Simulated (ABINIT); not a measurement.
# Electron bands of CsBr

CsBr (space group Pm3̄m, No. 221), with a = 4.286 Å. The plot shows bands taken from a PBE calculation by ABINIT (a plane-wave cutoff of 517 eV). Dots are the computed points. Zero is the top of the valence band.

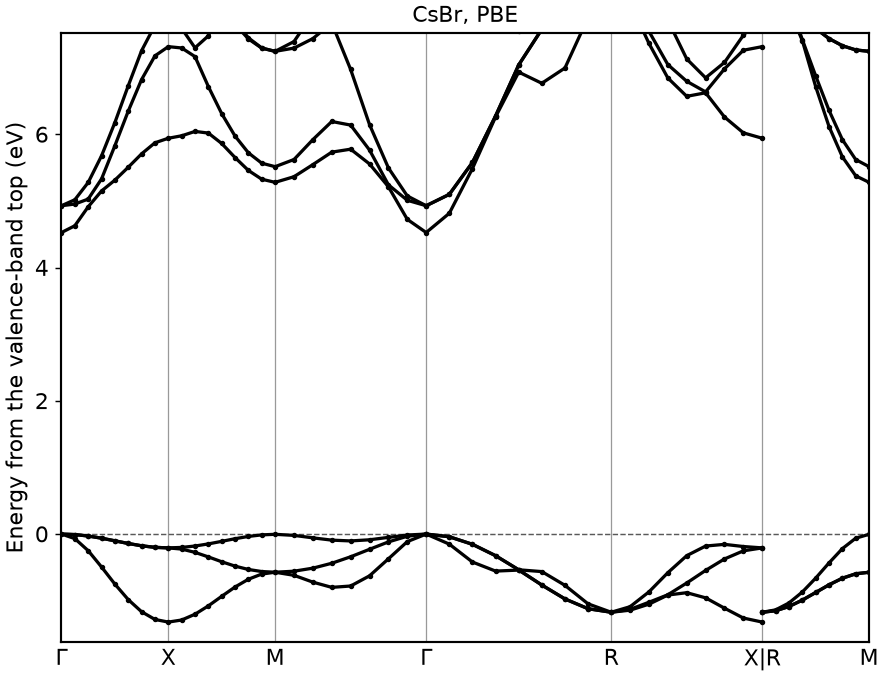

Both band edges lie at Γ on this path. The smallest gap on the path, 4.53 eV, is a vertical one to within 0.01 eV. Another maximum, at M, lies only 4 meV lower. The uppermost set of filled bands, three in number, spans 1.3 eV on these lines. Gaps from PBE tend to fall short of measured ones, often by a third or more. The run leaves out spin–orbit coupling, which splits some of these bands by up to a few tenths of an eV.

Wall times in the study that this comes from, which may hold more runs than are used here (ABINIT, PBE, CsBr, 2 atoms, cutoff 19 Ha), all on 1 thread of Arm Neoverse N1, shared host:

| run | k-mesh | wall time |
| --- | --- | --- |
| SCF | 6×6×6 | 22 s |
| bands | – | 39 s |

Each time is that of one step. Some steps read the files of earlier runs, which need not all be listed here.
